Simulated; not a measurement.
# Charge states of C_N in GaN

C on an N site (C_N) in GaN (P6₃mc), in a supercell of 72 atoms. The total energies were computed with r²SCAN. Formation energies are given with chemical potentials of the pure elements. For N that is the N-rich limit. Other conditions shift all charge states alike, by an amount that depends on the compounds of C too. Each straight piece belongs to one charge state, whose charge is the slope; dots mark the transition levels.

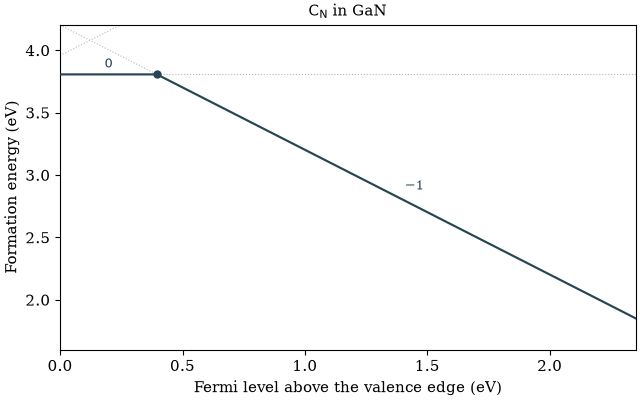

**Which charge state is the lowest with the Fermi level 1.9 eV above the valence edge, and what does the defect cost there?** −1, at 2.30 eV.

**Where is the level ε(0/−1)?** 0.40 eV above the valence edge, which is 1.96 eV below the conduction edge.

**Does it act as a donor or an acceptor when the Fermi level is in the middle of the gap?** As an acceptor: it is negatively charged.

Charge states from +1 to −1 were run. Charged states carry corrections for the periodic images and the potential's zero, of up to 0.20 eV. The gap is 2.35 eV in r²SCAN, as a rule still less than the measured one. C is taken from the pure element. If one of its compounds is more stable under these conditions, the defect costs more, by the same amount in every charge state.

Wall times in the study that this comes from, which may hold more runs than are used here, all on 4 threads of Arm Neoverse V2, shared host:

| run | level | formula | atoms | charge | k-mesh | cutoff | runs | wall time |
| --- | --- | --- | --- | --- | --- | --- | --- | --- |
| relaxation of atoms | r2SCAN | Ga36CN35 | 72 | -1 | 1×1×1 | 500 eV | 1 | 2.3 min |
| relaxation of atoms | r2SCAN, spin-polarised | Ga36CN35 | 72 | 0 | 1×1×1 | 500 eV | 1 | 8.2 min |
| relaxation of atoms | r2SCAN | Ga36CN35 | 72 | +1 | 1×1×1 | 500 eV | 1 | 4.9 min |
| relaxation of atoms | r2SCAN, spin-polarised | Ga36CN35 | 72 | +1 | 1×1×1 | 500 eV | 1 | 6.8 min |
| relaxation of atoms and bands | r2SCAN | GaN | 4 | 0 | 3×3×2 | 500 eV | 1 | 5.7 s |
| SCF, from a saved state | r2SCAN | Ga36CN35 | 72 | -1 | 2×2×2 | 500 eV | 1 | 2.5 min |
| SCF, from a saved state | r2SCAN, spin-polarised | Ga36CN35 | 72 | 0 | 2×2×2 | 500 eV | 3 | 6.8 to 13 min each |
| SCF and fields at the nuclei, from a saved state | r2SCAN, spin-polarised | Ga36CN35 | 72 | 0 | 2×2×2 | 500 eV | 1 | 7.2 min |
| SCF, from a saved state | r2SCAN | Ga36CN35 | 72 | +1 | 2×2×2 | 500 eV | 1 | 3.2 min |
| SCF and fields at the nuclei, from a saved state | r2SCAN, spin-polarised | Ga36CN35 | 72 | +1 | 2×2×2 | 500 eV | 1 | 8.5 min |
| SCF and bands | r2SCAN | GaN | 4 | 0 | 6×6×4 | 500 eV | 1 | 4.5 s |
| place-levels (post-processing) | r2SCAN | Ga36CN35 | 72 | 0 | – | – | 1 | 0.41 s |

Each time is that of one step. Some steps read the files of earlier runs, which need not all be listed here.
